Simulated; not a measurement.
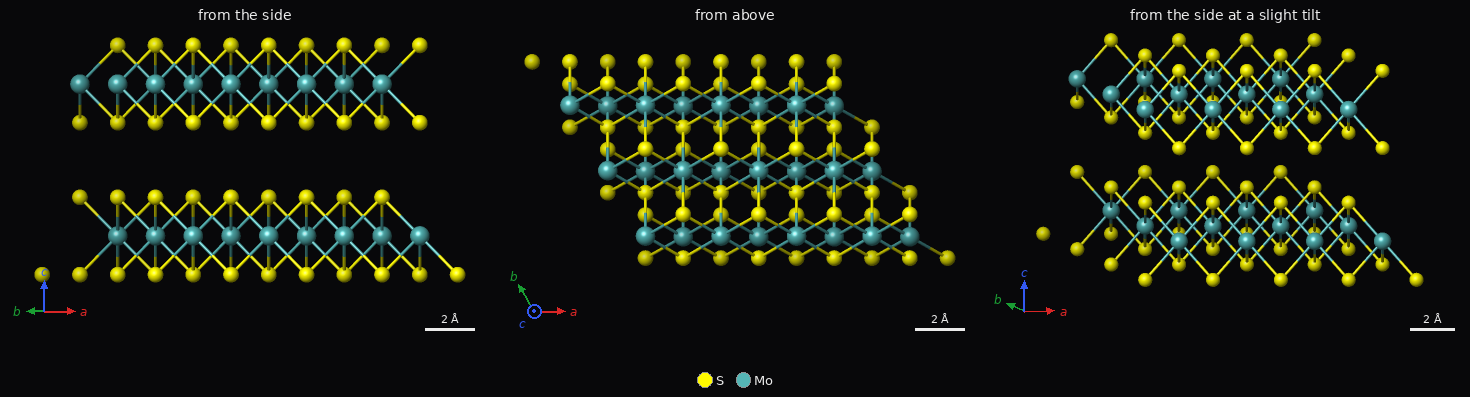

A ball-and-stick picture of a periodic slab, seen from the side, from above and from the side at a slight tilt. The surface normal points up in side views; the vacuum is left out. 4×3 cells are drawn in the plane, with atoms at the edges repeated.

The cell holds 2 Mo, 4 S.

Give the termination of both faces.

The top face ends in S, the bottom face in S. The two faces are alike.

Read the thickness off the scale bar.

About 10 Å from the lowest to the highest atom.

Write the layer sequence, upper face first.

Six planes: S / Mo / S / S / Mo / S.

Starting structure: a structure as deposited in the Crystallography Open Database, from which a slab or single sheet was cut. The atomic positions were relaxed with DFT PBE+D3(BJ), scalar-relativistic, plane waves, PAW, with some atoms or coordinates held.

The PBE+D3(BJ) relaxation behind this (6 atoms in its input) took 7.5 min on 2 threads of Arm Neoverse V1, with a peak memory of 1.2 GiB. The host was shared, so the time is rough. The program was a development build.
